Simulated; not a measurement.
Run report: NbAs$_{2}$, single-point calculation

- system: NbAs$_{2}$ (C2/m, 6 atoms in the cell)
- method: DFT r2SCAN, scalar-relativistic, plane waves, PAW, no spin polarisation

The structure derives from an entry of the Crystallography Open Database. It belongs to a series of runs on one base structure; here: bands on a fine mesh, Fermi surface.

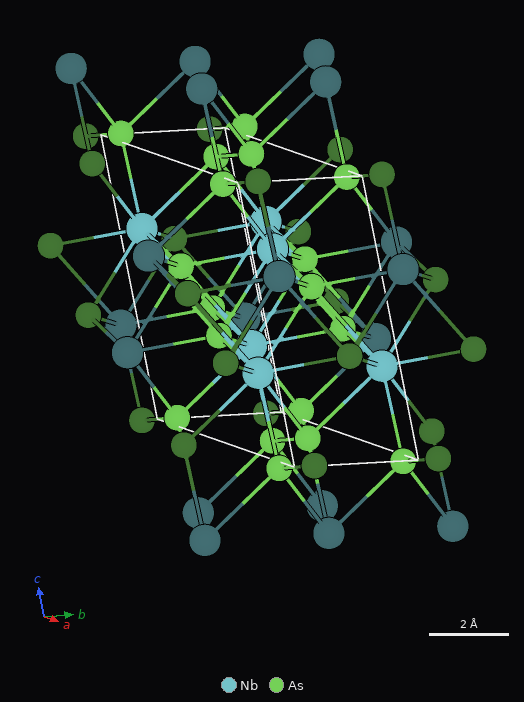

The structure as given in the input (ball-and-stick view of the cell 2 times as large as that of the calculation, set on its symmetry axes, seen slightly off an axis; neighbours outside the cell are drawn fainter).

### Input
```yaml
crystal:
  lattice:
    - [4.6631433364, -1.6966020449, -0.003896582]
    - [4.6631433364, 1.6966020449, -0.003896582]
    - [-3.8253017228, 0.0, 6.7881563444]
  atoms:
    - { symbol: Nb, position: [0.8242124442, 0.8608732042, 0.3035126745] }
    - { symbol: Nb, position: [0.1391267958, 0.1757875558, 0.6964873255] }
    - { symbol: As, position: [0.1218628833, 0.1585401547, 0.0284400307] }
    - { symbol: As, position: [0.8414598453, 0.8781371167, 0.9715599693] }
    - { symbol: As, position: [0.5762009436, 0.6128629122, 0.3937024043] }
    - { symbol: As, position: [0.3871370878, 0.4237990564, 0.6062975957] }
basis:
  ecutwfc: 500
  ecutrho_ratio: 4
kpoints:
  mp_grid: { grid: [10, 10, 4] }
hamiltonian:
  xc: r2scan
scf:
  occupations: { method: gaussian, width: 0.05 }
output:
  forces: true
  stress: true
  eigenvalues: true
  eigenstates:
    nscf_kmesh: { grid: [14, 14, 8] }
    de_dk: true
    e_range: [-2.5, 2.5]
  write_density: true
  write_potential: true
  elf: true
  volumetric_format: npy
```

Machine: 8 threads of Arm Neoverse V2, 24 GiB of memory available, shared host.

Launch command:
```bash
dft run input.yaml --threads 8 --pin off --max-ram 15360MiB --backend cpu --events-out ev --progress --plain --runs-dir out
```

### The program's output
```
Warning: the atoms were moved onto the symmetric positions of the space group found under crystal.symmetry.tolerance 1.0e-5 (fractional; no operation is sought that the atoms, as they stand in a round, miss by more than twice it, and no atom is moved by as much as it), and the run uses the moved positions. Before a round's move an operation carried an atom to 3.60e-5 Å from where it should land, the largest such distance. Atom 2 (counting from 0) moved farthest, by 1.80e-5 Å; the longest move in fractions of the cell, of whichever atom, is 0.74 of the tolerance, in 1 round. To run the atoms as typed, lower crystal.symmetry.tolerance until the operations that they miss are no longer found, or set crystal.symmetry.detect: false (a key that needs symmetry detection or time reversal refuses this as the deck is read). The positions used, in the order of the run's atom list: position: [0.8242094908666666, 0.8608761575333334, 0.3035126745]; position: [0.13912384246666668, 0.17579050913333336, 0.6964873255]; position: [0.12186818566666664, 0.15853485233333334, 0.0284400307]; position: [0.8414651476666667, 0.8781318143333333, 0.9715599693]; position: [0.5761985945666666, 0.6128652612333333, 0.3937024043]; position: [0.38713473876666665, 0.42380140543333333, 0.6062975957];
Engine: dft, aarch64-unknown-linux-gnu
Pseudopotentials: kind: paw
Pseudopotential: Nb, paw, valence charge 13, recommended cutoff 500 eV (meta_gga), Nb.paw
Pseudopotential: As, paw, valence charge 15, recommended cutoff 500 eV (meta_gga), As.paw
Functional definition: r2SCAN
  parameter k0 = 0.174
  parameter k1 = 0.065
  parameter a1 = 4.9479
  exchange = r2scan_x(k0 = k0, k1 = k1, a1 = a1)
  correlation = r2scan_c
Crystal: 6 atoms, lattice volume = 107.358 Å³
Basis set: ecut = 500 eV, 2711 PW (Γ), exchange–correlation on 160×160×240 points (64 copies of the dense FFT grid, shifted against one another)
Bands: 52, of which v1, the nominal top of the filled ones, is band 43 counted from 1 (42 counted from 0)
Symmetry: 4 space group operations
Space group: C2/m (ITA 12), of the structure as read, at distance tolerance 4.8e-5 Å
k-points: 117 of 400
Non-local potential: Nb, projectors of the file, l = 0: 3, l = 1: 2, l = 2: 2, l = 3: 1
Non-local potential: As, projectors of the file, l = 0: 2, l = 1: 2, l = 2: 3, l = 3: 1
PAW form: soft (Blöchl's): semilocal exchange-correlation on the pseudo side does not see the compensation charge
PAW frozen core: Nb, regenerated for the run's functional (the file was generated under x = pbe(κ = 0.804, μ = 0.2195149727645171), c = pbe(β = 0.06672455060314922))
PAW frozen core: As, regenerated for the run's functional (the file was generated under x = pbe(κ = 0.804, μ = 0.2195149727645171), c = pbe(β = 0.06672455060314922))
PAW one-centre angular grid: Nb, 590 points (default); XC on 160 Gauss nodes
PAW one-centre angular grid: As, 590 points (default); XC on 160 Gauss nodes
Initial density: superposition of atomic densities (neutral atoms: chi_scale 0, normalization atom), corrected by the library's trained network
Initial wavefunctions: pseudopotential atomic-orbital guess
Functional: x = r2scan, c = r2scan; τ floored in thin density (d = 2e-4 eV/Å³)
SCF iter   1: F=—  HF=-28589.173811 eV  |F-HF|=—  |Δ(HF+E_count)|=         —  Δρ=1.22e-2  dr2=2.90e-1  dr2_τ=4.26e-2  ethr=1.77e-3  ⟨swp⟩=6.3  Hψ=20955  notcnv=0  defer=15
preconditioner: auto → Kerker (q_TF=auto, 2.629 Å⁻¹)  [metal: Δε(μ)=0.016 eV  Ē_g=8.275 eV  σ=0.050 eV  W_gap=0.17  n_scr=30 (ndim 8)  ℏωp=19.6 eV  f_vac=0.000  D(μ)=0.51/eV (n_scr^D=2)]
SCF iter   2: F=—  HF=-28589.207634 eV  |F-HF|=—  |Δ(HF+E_count)|=   3.38e-2  Δρ=5.14e-3  dr2=2.31e-2  dr2_τ=6.49e-3  ethr=3.37e-4  ⟨swp⟩=2.4  Hψ=10030  notcnv=0  defer=339
SCF iter   3: F=—  HF=-28589.213502 eV  |F-HF|=—  |Δ(HF+E_count)|=   5.87e-3  Δρ=2.57e-3  dr2=4.61e-3  dr2_τ=1.76e-4  ethr=2.68e-5  ⟨swp⟩=2.4  Hψ=8595  notcnv=0  defer=339
SCF iter   4: F=—  HF=-28589.215740 eV  |F-HF|=—  |Δ(HF+E_count)|=   2.24e-3  Δρ=7.43e-4  dr2=5.61e-4  dr2_τ=2.54e-5  ethr=5.36e-6  ⟨swp⟩=2.0  Hψ=7255  notcnv=0  defer=339
SCF iter   5: F=—  HF=-28589.215938 eV  |F-HF|=—  |Δ(HF+E_count)|=   1.98e-4  Δρ=2.08e-4  dr2=5.44e-5  dr2_τ=1.67e-6  ethr=6.52e-7  ⟨swp⟩=2.0  Hψ=8582  notcnv=0  defer=339
SCF iter   6: F=—  HF=-28589.215965 eV  |F-HF|=—  |Δ(HF+E_count)|=   2.70e-5  Δρ=5.66e-5  dr2=4.25e-6  dr2_τ=1.74e-7  ethr=6.33e-8  ⟨swp⟩=2.0  Hψ=7501  notcnv=0  defer=339
SCF iter   7: F=—  HF=-28589.215938 eV  |F-HF|=—  |Δ(HF+E_count)|=   2.68e-5  Δρ=1.24e-5  dr2=3.42e-7  dr2_τ=5.41e-9  ethr=4.94e-9  ⟨swp⟩=2.0  Hψ=10554  notcnv=0  defer=339
SCF iter   8: F=—  HF=-28589.215938 eV  |F-HF|=—  |Δ(HF+E_count)|=   1.26e-8  Δρ=6.45e-6  dr2=5.04e-8  dr2_τ=1.68e-9  ethr=3.98e-10  ⟨swp⟩=2.0  Hψ=10543  notcnv=0  defer=339
SCF iter   9: F=—  HF=-28589.215938 eV  |F-HF|=—  |Δ(HF+E_count)|=   9.73e-9  Δρ=2.27e-6  dr2=7.34e-9  dr2_τ=1.90e-10  ethr=5.86e-11  ⟨swp⟩=2.0  Hψ=10543  notcnv=0  defer=339
SCF iter  10: F=—  HF=-28589.215938 eV  |F-HF|=—  |Δ(HF+E_count)|=   4.35e-9  Δρ=5.20e-7  dr2=5.00e-10  dr2_τ=1.06e-11  ethr=8.54e-12  ⟨swp⟩=2.0  Hψ=7502  notcnv=0  defer=339
SCF iter  11: F=—  HF=-28589.215938 eV  |F-HF|=—  |Δ(HF+E_count)|=  1.86e-10  Δρ=1.58e-7  dr2=5.00e-11  dr2_τ=1.29e-12  ethr=1.00e-12  ⟨swp⟩=2.0  Hψ=7381  notcnv=0  defer=339
SCF iter  12: F=-28589.215938 eV  HF=-28589.215938 eV  |F-HF|=7.28e-12  |Δ(HF+E_count)|=  1.09e-11  Δρ=4.08e-8  dr2=3.55e-12  dr2_τ=3.59e-14  ethr=1.00e-12  ⟨swp⟩=10.6  Hψ=27644  notcnv=0
SCF 1 converged in 12 iterations: F = -28589.215938 eV  dr2 = 3.55e-12
  greatest PAW one-centre occupation: 1.000 electrons in one spin orbital (limit 2), on the Nb atom at site 1 (counted from 0), in its partial waves of l = 0
```

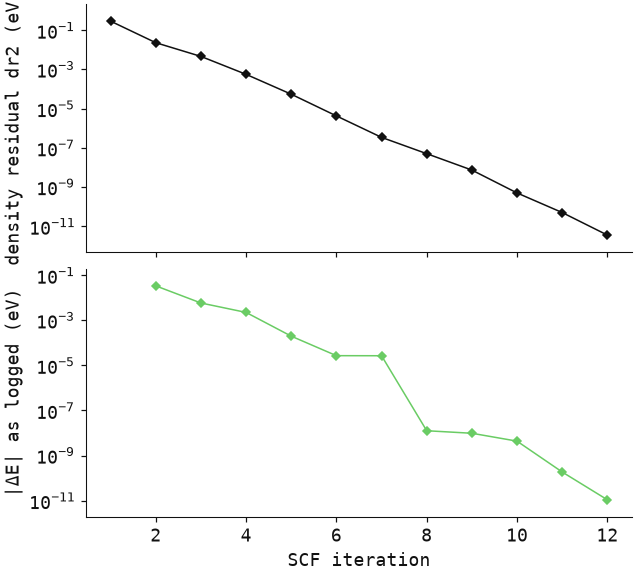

Convergence of the self-consistent field: density residual dr2 and size of the energy change against the SCF iteration. The residual falls at every step.

```
NSCF: frozen V_eff on 429 k-points
SCF converged after 12 iterations
Free energy (F): -28589.215938 eV
Harris-Foulkes:  -28589.215938 eV  (|F-HF|=7.28e-12)
Internal energy: -28589.215430 eV  (E = F + TS)
E sigma→0 (E₀):  -28589.215684 eV
Entropy (-TS):   -0.000508 eV (-0.085 meV/atom)
Fermi energy:    14.711904 eV
--- Per-component energies (eV) ---
  E_band       = -954.563081
  E_kinetic    = 1205.007595
  E_local      = -7339.117674  (includes V_loc(G=0)·N_el)
  E_nonlocal   = -2441.412823
  E_hartree    = 3863.583246
  E_xc         = -640.074252
  E_vxc        = -815.743369  (∫ρ·V_xc dr)
  E_paw        = -13572.225977  (= ΣΔE_a)
  E_vpaw       = 662.523766  (= ΣTr[D̂ρ^β])
  E_aug_tail   = -0.000014  (compensation charges beyond the density's cutoff)
  E_vtau       = 47.012945  (kinetic-family band-sum trace: ∫τ·v_τ [+ j·A + Jᵃ·Aᵃ] dr)
  E_ewald      = -9658.761039
  E_core_change = -6.214492  (= ΣΔE_core)
  E_smearing   = -0.000508  (= −TS)
  E_closure    = 0.000000  (closes the sum)
  Σ components = -28589.215938   (vs F -28589.215938, Δ=0.00e0)
--- Forces (eV/Å), atoms counted from 1 ---
  atom   1  Nb    -0.00475048    -0.00000000     0.00162758
  atom   2  Nb     0.00475048     0.00000000    -0.00162758
  atom   3  As     0.00780517    -0.00000000     0.00026154
  atom   4  As    -0.00780517     0.00000000    -0.00026154
  atom   5  As     0.01360470    -0.00000000     0.00105414
  atom   6  As    -0.01360470     0.00000000    -0.00105414
  max |Σ_I F_I| component: 1.73e-18 eV/Å
--- Stress (GPa, compression-positive) ---
        2.555588      -0.000000      -0.024078
       -0.000000       2.432553      -0.000000
       -0.024078      -0.000000       2.517550
  P = ⅓ Tr σ = 2.5019 GPa (25.019 kbar)
--- Band table (eV; the first three rows and the last of 117) ---
  k-point 0: bands = ["-42.1525", "-42.1204", "-21.7443", "-21.6759", "-21.6694", "-21.6547", "-21.6228", "-21.5877", "-21.5745", "-21.5743", "-21.5678", "-21.5424", "-21.3941", "-21.3805", "-21.3767", "-21.3724", "-21.3624", "-21.3502", "-21.3501", "-21.3490", "-21.3414", "-21.3259", "-17.6990", "-17.5567", "-17.5276", "-17.4441", "-17.4126", "-17.3466", "0.2082", "2.2008", "4.1187", "5.8200", "8.4067", "9.3716", "9.7468", "11.8776", "12.5714", "12.6866", "12.7693", "12.8294", "13.5061", "13.6932", "14.4147", "15.5485", "16.0825", "16.6122", "17.6570", "17.9442", "18.3845", "18.6462", "19.5593", "20.0611"]
  k-point 1: bands = ["-42.1523", "-42.1207", "-21.7443", "-21.6759", "-21.6694", "-21.6548", "-21.6228", "-21.5877", "-21.5746", "-21.5743", "-21.5678", "-21.5423", "-21.3940", "-21.3805", "-21.3767", "-21.3724", "-21.3624", "-21.3502", "-21.3502", "-21.3490", "-21.3414", "-21.3260", "-17.6886", "-17.5625", "-17.5255", "-17.4456", "-17.4111", "-17.3537", "0.3786", "1.8146", "4.2960", "5.8309", "8.5877", "9.5971", "9.7943", "11.8370", "12.0152", "12.4300", "12.9141", "12.9348", "13.7384", "13.7412", "13.9844", "15.5995", "16.3174", "16.4103", "17.5968", "17.7075", "18.3688", "18.7030", "19.6071", "19.9901"]
  k-point 2: bands = ["-42.1521", "-42.1209", "-21.7443", "-21.6759", "-21.6694", "-21.6550", "-21.6228", "-21.5877", "-21.5746", "-21.5743", "-21.5678", "-21.5423", "-21.3940", "-21.3805", "-21.3766", "-21.3724", "-21.3624", "-21.3502", "-21.3502", "-21.3489", "-21.3414", "-21.3260", "-17.6769", "-17.5694", "-17.5235", "-17.4471", "-17.4097", "-17.3609", "0.6644", "1.3563", "4.4247", "5.8372", "8.9434", "9.4418", "10.2675", "11.0431", "12.4294", "12.4775", "12.6103", "12.7953", "13.3153", "14.0728", "14.4327", "14.6681", "16.8140", "17.0911", "17.0925", "17.5668", "18.0119", "18.6558", "19.6974", "19.7437"]
  k-point 116: bands = ["-42.1520", "-42.1206", "-21.7534", "-21.7149", "-21.6432", "-21.6293", "-21.6105", "-21.6050", "-21.5793", "-21.5701", "-21.5559", "-21.5509", "-21.3901", "-21.3829", "-21.3764", "-21.3737", "-21.3605", "-21.3547", "-21.3514", "-21.3500", "-21.3362", "-21.3250", "-17.6967", "-17.5850", "-17.5205", "-17.4486", "-17.4131", "-17.3483", "1.9409", "1.9810", "3.2062", "3.5025", "8.7786", "8.9448", "12.1276", "12.6274", "12.6387", "12.7528", "12.9080", "13.6847", "13.8251", "13.9789", "14.7273", "15.2597", "16.0167", "16.2244", "16.7459", "17.8700", "17.8943", "17.9378", "18.6527", "19.3578"]
--- Fermi surface from the table of eigenstates, both spin states counted (twice the sheets' area in a run without spin) ---
  How far the three rows differ hints at the mesh's error and does not bound it.
  reading                E - E_F (eV)   area (Å⁻²)  resistivity times mean free path along x, y, z (Ω·m²), under one mean free path over the surface
  by tetrahedra               -0.0500        0.586  6.1649e-14  3.9626e-14  6.3585e-14
  by the states' slopes       -0.0479        2.757  1.6127e-14  1.2436e-14  7.8317e-15
  on every second point  not read: on its mesh, or on one of the eight of every second point, the electrons fill whole bands (an insulator's do; a metal wants a denser output.eigenstates.nscf_kmesh)
```

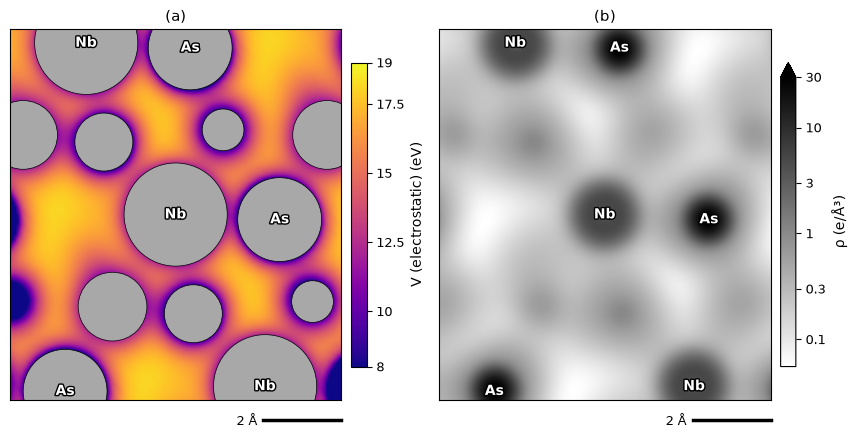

(a) electrostatic potential (local pseudopotential plus Hartree) felt by an electron; (b) valence charge density (pseudo) on the (11̄0) plane of the conventional cell. Grey discs, where drawn, cover atomic cores. Atoms in the plane: Nb and As. Nb–As (2.67 Å): ρ at the midpoint is about 0.42 e/Å³. Nb–As (2.67 Å): ρ at the midpoint is about 0.42 e/Å³. Away from the nuclei the density in this plane falls to 0.06 e/Å³ at its lowest. Outside the cores the potential energy rises away from the atoms and is highest about 2.0 Å from the nearest atoms; outside the discs it spans about 10 eV, and its zero is arbitrary. In a PAW calculation such maps are meaningful between the atoms, not at the nuclei.

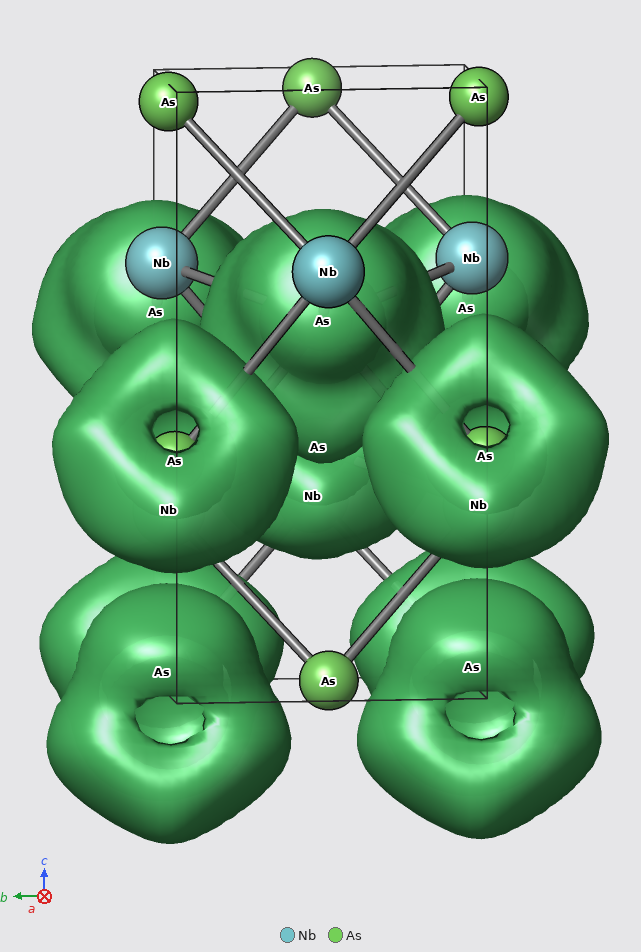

Isosurface of the ELF at 0.55 (green), seen at an oblique angle. Core shells and regions of very low density are left out. Sticks mark near contacts. The outline is the cell set on symmetry axes. Values along the shortest contacts: Nb–As (2.66 Å): the ELF is about 0.50 at the midpoint; no shared pair; the contact is polar.

### Results in brief

| quantity | value |
| --- | --- |
| outcome | converged |
| space group (tolerance 0.01 Å) | C2/m (12) |
| electrons treated | 86 |
| free energy | −28589.2159 eV |
| Fermi energy | 14.712 eV |
| gap on the k-point mesh | none (metallic) |
| pressure | 2.50 GPa |
| largest force (length of the vector) | 0.014 eV/Å |
| wall time | 30 s (CPU time 3.9 min) |
| peak memory | 2.1 GiB |

### Remarks

Warnings of the run: the structure was made exactly symmetric.
